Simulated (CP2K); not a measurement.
**HoS: 6 runs along one coordinate**

System: HoS (Fm-3m, 2 atoms in the cell).
Method: Kohn-Sham DFT of a periodic cell, PBE, GTH-PBE with UZH-DZVP basis, spin-polarised (CP2K 2026.2).

The 6 runs differ only in the geometry, by an even scaling of the cell at fixed fractional positions. The structure derives from an entry of the Crystallography Open Database.

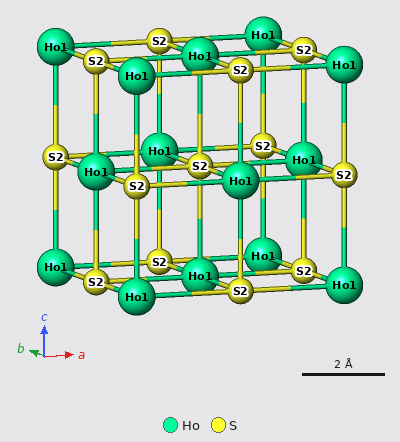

Figure 1. The structure of run 4 (ball-and-stick view of the cell 4 times as large as that of the calculation, set on its symmetry axes, seen slightly off an axis; atoms are numbered from 1 in the order of the input).

## Input of run 4
```
&GLOBAL
  PROJECT hos_eos
  RUN_TYPE ENERGY_FORCE
  PRINT_LEVEL LOW
&END GLOBAL
&FORCE_EVAL
  METHOD QS
  STRESS_TENSOR ANALYTICAL
  &DFT
    BASIS_SET_FILE_NAME BASIS_MOLOPT_UCL
    BASIS_SET_FILE_NAME BASIS_MOLOPT_UZH
    POTENTIAL_FILE_NAME GTH_POTENTIALS
    UKS T
    MULTIPLICITY 6
    WFN_RESTART_FILE_NAME previous-RESTART.kp
    &MGRID
      CUTOFF 450
      REL_CUTOFF 60
      NGRIDS 4
    &END MGRID
    &QS
      METHOD GPW
      EPS_DEFAULT 1.0E-10
    &END QS
    &KPOINTS
      SCHEME MONKHORST-PACK 8 8 8
      GAMMA_CENTERED T
      SYMMETRY T
      SYMMETRY_BACKEND SPGLIB
    &END KPOINTS
    &SCF
      SCF_GUESS RESTART
      EPS_SCF 1.0E-6
      MAX_SCF 150
      ADDED_MOS 15 20
      CHOLESKY OFF
      EPS_EIGVAL 1.0E-7
      &DIAGONALIZATION ON
        ALGORITHM STANDARD
      &END DIAGONALIZATION
      &MIXING ON
        METHOD BROYDEN_MIXING
        ALPHA 0.2
        BETA 1.5
        NBUFFER 10
      &END MIXING
      &SMEAR ON
        METHOD FERMI_DIRAC
        ELECTRONIC_TEMPERATURE [K] 580.226
      &END SMEAR
    &END SCF
    &XC
      &XC_FUNCTIONAL
        &GGA_X_PBE
        &END GGA_X_PBE
        &GGA_C_PBE
        &END GGA_C_PBE
      &END XC_FUNCTIONAL
    &END XC
    &PRINT
      &KPOINTS ON
      &END KPOINTS
      &MULLIKEN ON
      &END MULLIKEN
      &MO ON
        ENERGIES T
        OCCUPATION_NUMBERS T
        &EACH
          QS_SCF 0
        &END EACH
        ADD_LAST NUMERIC
      &END MO
    &END PRINT
  &END DFT
  &SUBSYS
    &CELL
      A 3.8899309511 0.0000000000 0.0000000000
      B 1.9449654756 3.3687790226 0.0000000000
      C 1.9449654756 1.1229263409 3.1761153216
      PERIODIC XYZ
    &END CELL
    &COORD
      SCALED
      Ho  0.0000000000 0.0000000000 0.0000000000
      S   0.5000000000 0.5000000000 0.5000000000
    &END COORD
    &KIND Ho
      BASIS_SET DZVP-MOLOPT-SR-GTH-q21
      POTENTIAL GTH-PBE-q21
      MAGNETIZATION 4.0
    &END KIND
    &KIND S
      BASIS_SET DZVP-MOLOPT-PBE-GTH-q6
      POTENTIAL GTH-PBE-q6
      POTENTIAL_FILE_NAME POTENTIAL_UZH
    &END KIND
    &PRINT
      &ATOMIC_COORDINATES ON
      &END ATOMIC_COORDINATES
      &CELL ON
      &END CELL
    &END PRINT
  &END SUBSYS
  &PRINT
    &FORCES ON
    &END FORCES
    &STRESS_TENSOR ON
    &END STRESS_TENSOR
  &END PRINT
&END FORCE_EVAL
```

Command:
```bash
OMP_NUM_THREADS=4 cp2k.psmp -i hos_eos.inp -o hos_eos.out
```

Lattice vectors (Å) and fractional positions of run 4:
```
   3.889931    0.000000    0.000000
   1.944965    3.368779    0.000000
   1.944965    1.122926    3.176115
Ho  0.000000  0.000000  0.000000
S   0.500000  0.500000  0.500000
```

Run 2 differs from it as follows:
```diff
-      A 3.8899309511 0.0000000000 0.0000000000
-      B 1.9449654756 3.3687790226 0.0000000000
-      C 1.9449654756 1.1229263409 3.1761153216
+      A 3.8121113656 0.0000000000 0.0000000000
+      B 1.9060556828 3.3013852847 0.0000000000
+      C 1.9060556828 1.1004617616 3.1125758961
```

## Results, with one run withheld

| run | volume per atom (Å³) | free energy per atom, from the lowest run given (meV) | pressure (GPa) |
| --- | --- | --- | --- |
| 1 | 19.178 | 38.40 | 8.72 |
| 2 | 19.586 | ? | ? |
| 3 | 19.994 | 7.47 | 3.61 |
| 4 | 20.810 | 0.00 | −0.53 |
| 5 | 21.218 | 3.62 | −2.28 |
| 6 | 21.627 | 11.47 | −3.85 |

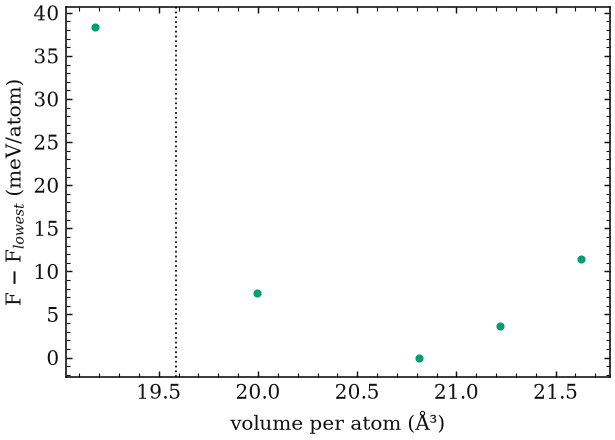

Figure 2. Free energy per atom of the runs given; the dotted line marks run 2.

Estimate the energy of run 2 from the others.

A cubic polynomial in V^(−2/3) (the Birch–Murnaghan form), fitted to the 5 runs given, misses them by at most 0.01 meV per atom. With x = V^(−2/3) − 0.13336 Å⁻², it reads F = 0.21067 + 1118.5 x + 8.0085e+05 x² + 1.4168e+06 x³ (meV per atom). At run 2 it gives 19.67 meV per atom, and the run itself gives 19.68. The slope of the fit gives a pressure −dF/dV of 6.03 GPa there, and the run prints 6.03 GPa. The fit has its minimum at 20.696 Å³ per atom, where V d²F/dV² gives 96.6 GPa: the bulk modulus at this level, since symmetry fixes the shape and the positions.

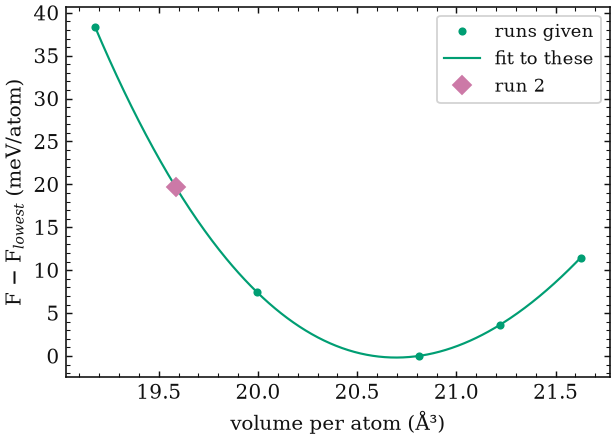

Figure 3. The fit and the withheld run.

## Some lines of the output (run 2)
```
[...]
  Step     Update method      Time    Convergence         Total energy    Change
  Fermi energy:                                                 0.41453109526408
  Total energy:                                              -172.74871061463881
  Total energy (extrapolated to T->0):                       -172.74851626815047
 MO| E(Fermi):            0.414531 a.u.         11.279965 eV
 MO| Band gap:            0.146948 a.u.          3.998647 eV
 MO| Band gap:            0.115257 a.u.          3.136295 eV
 MO| Band gap:            0.062965 a.u.          1.713376 eV
 MO| Band gap:            0.150908 a.u.          4.106417 eV
 MO| Band gap:            0.027475 a.u.          0.747628 eV
 MO| Band gap:            0.159885 a.u.          4.350684 eV
 MO| Band gap:            0.046309 a.u.          1.260134 eV
 MO| Band gap:            0.093166 a.u.          2.535177 eV
 MO| Band gap:            0.151146 a.u.          4.112904 eV
```

Timing: 6 timed runs behind this (PBE single point; inputs of 2 atoms) needed 2.3 to 3.8 min of wall time each (median 3.6 min), on 4 threads of Arm Neoverse V1. The hosts were shared with other jobs, which can slow a run.
